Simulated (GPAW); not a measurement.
# Dielectric function and optical constants of B2W, part 2 of 2

Aim: the dielectric function of B2W, and the optical constants that follow from it.

GPAW 26.7.0; DFT, PBE, plane-wave PAW (GPAW data sets), scalar-relativistic, RPA, optical limit.

So far. Step 2 (Ground state): There are states at the Fermi level within the smearing, so the occupations stay smeared and the carriers get a Drude term.

## Step 4: Dielectric function, RPA (continued)

Values under 1 per cm are given as 1; sum at mesh points, not converged in k. Table of absorption coefficient by photon energy:

```tsv
photon energy (eV)	E ∥ x (1/cm)	E ∥ z (1/cm)
1.01	8.3e5	8.7e5
1.99	9.4e5	1.2e6
3.02	9.6e5	1.3e6
3.98	9.5e5	1.2e6
4.98	5.6e5	9.2e5
6.02	5.8e5	9.8e5
6.99	1.1e6	1.4e6
8.03	1.7e6	1.6e6
9.02	2.0e6	1.8e6
10.03	2.2e6	1.8e6
11.03	2.7e6	2.1e6
12.02	2.7e6	2.7e6
13.00	2.7e6	3.2e6
14.04	2.7e6	2.6e6
14.96	2.6e6	2.7e6
16.03	2.7e6	2.4e6
16.96	2.5e6	2.4e6
18.05	2.3e6	2.1e6
18.97	2.2e6	2.1e6
20.06	2.0e6	2.0e6
20.95	2.0e6	1.8e6
22.02	1.9e6	1.8e6
23.01	1.6e6	1.5e6
24.04	1.5e6	1.6e6
```

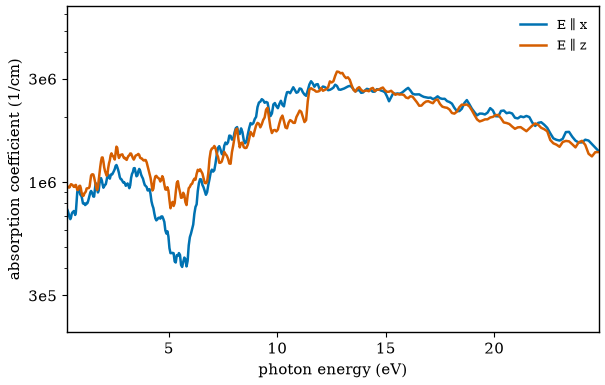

Absorption coefficient, plotted against photon energy.

The Im ε, E ∥ x has structure finer than the step of the table below, so its rows give means over 1 eV, whole bins alone (the curve runs from 0.305 to 24.8 eV). Peaks (eV: height): without local fields 0.7: 125; with local fields 0.7: 125.

Sum at mesh points, not converged in k. Im ε, E ∥ x against photon energy; means over each step:

```tsv
photon energy (eV)	without local fields	with local fields
1	65.2	65.1
2	25.3	25.2
3	11.0	10.8
4	4.88	4.88
5	3.34	3.30
6	5.36	5.34
7	8.80	8.76
8	9.81	9.74
9	10.3	10.3
10	8.47	8.47
11	7.42	7.35
12	5.28	5.25
13	3.86	3.85
14	2.86	2.82
15	2.21	2.17
16	1.82	1.81
17	1.28	1.29
18	0.934	0.940
19	0.829	0.841
20	0.794	0.798
21	0.643	0.638
22	0.514	0.482
23	0.500	0.443
24	0.466	0.414
```

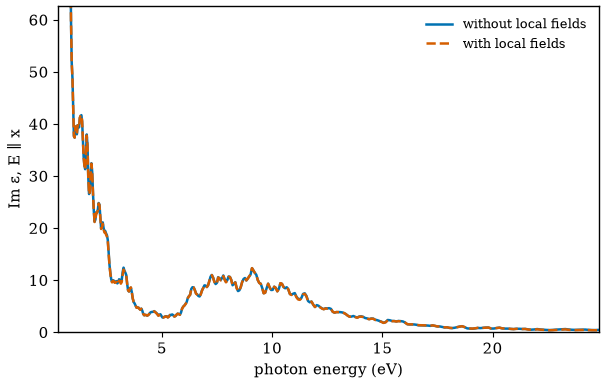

Im ε, E ∥ x, plotted against photon energy. Below 1 eV the curve runs off the scale.

Sum at mesh points, not converged in k. Loss function −Im 1/ε at q → 0 against energy loss; read off at these points:

```tsv
energy loss (eV)	E ∥ x	E ∥ z
2.0	0.0292	0.0153
4.0	0.114	0.0465
4.8	0.293	0.162
6.0	0.0776	0.153
8.0	0.0925	0.117
10.0	0.120	0.172
12.0	0.130	0.130
14.0	0.179	0.169
16.0	0.195	0.225
18.0	0.289	0.391
20.0	0.516	0.592
22.0	0.830	0.889
23.0	1.43	1.65
24.0	1.64	1.60
24.3	1.60	2.02
```

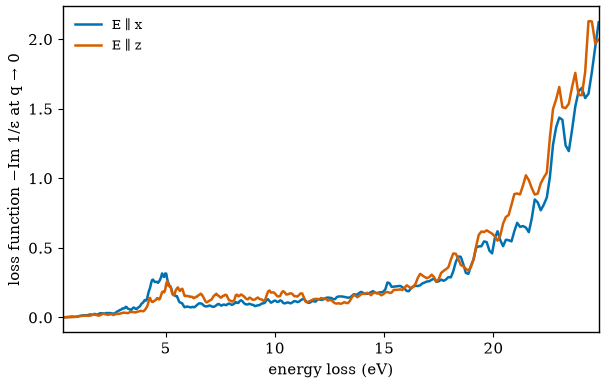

Loss function −Im 1/ε at q → 0, plotted against energy loss.

The reflectivity at normal incidence has structure finer than the step of the table below, so its rows give means over 1 eV, whole bins alone (the curve runs from 0.305 to 24.8 eV). Peaks (eV: height): E ∥ x 3.7: 68.1, 15.0: 57.6, 18.0: 60.9, 18.9: 61.0, 21.6: 55.0; E ∥ z 2.0: 82.7, 2.6: 82.4, 9.5: 47.6, 13.3: 65.9, 17.5: 60.6, 19.0: 60.5, 22.4: 46.7.

Sum at mesh points, not converged in k. The reflectivity at normal incidence by photon energy; means over each step:

```tsv
photon energy (eV)	E ∥ x (%)	E ∥ z (%)
1	84.5	88.4
2	73.2	77.2
3	67.0	76.3
4	55.1	68.3
5	21.4	40.8
6	25.3	30.6
7	33.9	33.8
8	38.5	34.7
9	42.2	37.2
10	43.8	37.2
11	48.9	35.8
12	53.1	46.2
13	53.9	59.3
14	53.9	56.4
15	53.9	58.6
16	55.4	59.4
17	56.7	55.0
18	56.9	52.6
19	53.5	54.8
20	48.6	47.8
21	50.4	44.0
22	51.7	42.4
23	43.1	36.3
24	40.3	32.1
```

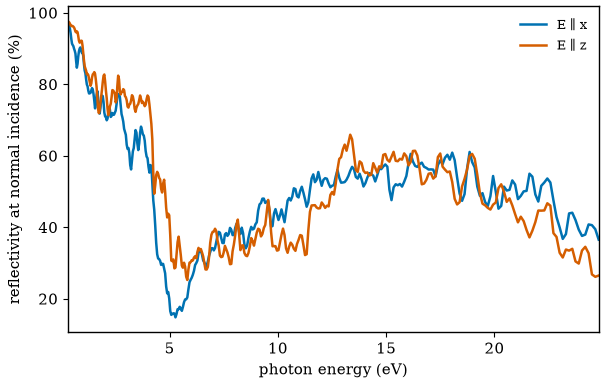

Reflectivity at normal incidence against photon energy.

Optical constants at common wavelengths, from n + ik = √ε:

```tsv
wavelength (nm)	n x	k x	R (%) x	1/α x	n z	k z	R (%) z	1/α z
1064	2.93	6.671	80.4	13 nm	3.21	7.646	83.1	11 nm
800	3.05	5.461	73.6	12 nm	2.43	6.740	83.0	9.4 nm
633	2.18	4.870	74.2	10 nm	2.33	6.478	82.5	7.8 nm
532	2.24	4.564	71.4	9.3 nm	2.61	5.670	76.9	7.5 nm
308	0.96	2.245	56.8	11 nm	0.66	2.897	76.4	8.5 nm
248	1.39	1.060	18.7	19 nm	1.08	1.741	41.2	11 nm
193	2.74	1.566	33.4	9.8 nm	1.91	1.752	33.8	8.8 nm
```

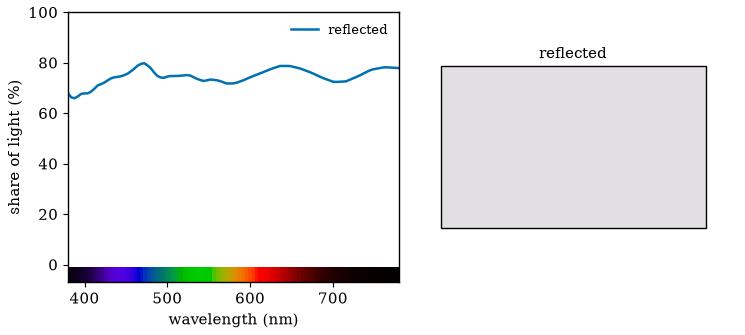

Light reflected across the visible range, with the colour that it makes of daylight (sRGB).

In reflection the computed colour is light grey: x = 0.312, y = 0.326, luminous reflectivity 74 %.

## Step 5: What came out

At this level (PBE, RPA) B2W is a metal. The mesh is too coarse to trust the carriers' weight, the reflectivity or the colour to better than tens of per cent. In reflection the computed colour is light grey: x = 0.312, y = 0.326, luminous reflectivity 74 %. The carriers' damping of 0.05 eV is typed, not computed; it shapes the response at the lowest energies. Spin-orbit coupling is left out although heavy atoms are present. The curves end at 25 eV, about where the summed bands run out. In this version of GPAW the matrix elements of the optical limit are incomplete, which can lower ε − 1 by up to a tenth where first-row anions or d states rule, and shift it by more in d metals. GPAW's carrier term has the form −ωp²/(ω + i·rate)², which damps like twice the rate and fails at low energy, so the curves leave the lowest energies out. The sum runs over mesh points 0.13 Å⁻¹ apart with no interpolation, so peaks are partly noise of the mesh, and the Drude plasma energy, a sum over the Fermi surface, isn't converged.

Run times and hardware (GPAW, PBE, B2W, 3 atoms, cutoff 400 eV), all on 1 thread of Intel Xeon Platinum 8488C (Sapphire Rapids), shared host:

| run | k-mesh | local-field cutoff | wall time |
| --- | --- | --- | --- |
| SCF | 9×9×7 | – | 6.1 s |
| states at fixed density | 18×18×18 | – | 46 s |
| dielectric function | 18×18×18 | 50 eV | 14 s |

Each time is that of one step. Some steps read the files of earlier runs, which need not all be listed here.

[Machine, clock and banner lines and Python warnings are left out of the logs.]

[Logs are printed without paths, hosts, clocks, repeated set-up lines and the standing remarks that a program may print on its own settings, such as how far it seeks lower states.]

[Hosts, paths, dates, database ids (printed as entryN), source tags and the programs' standing remarks are cut or masked in the printed files.]
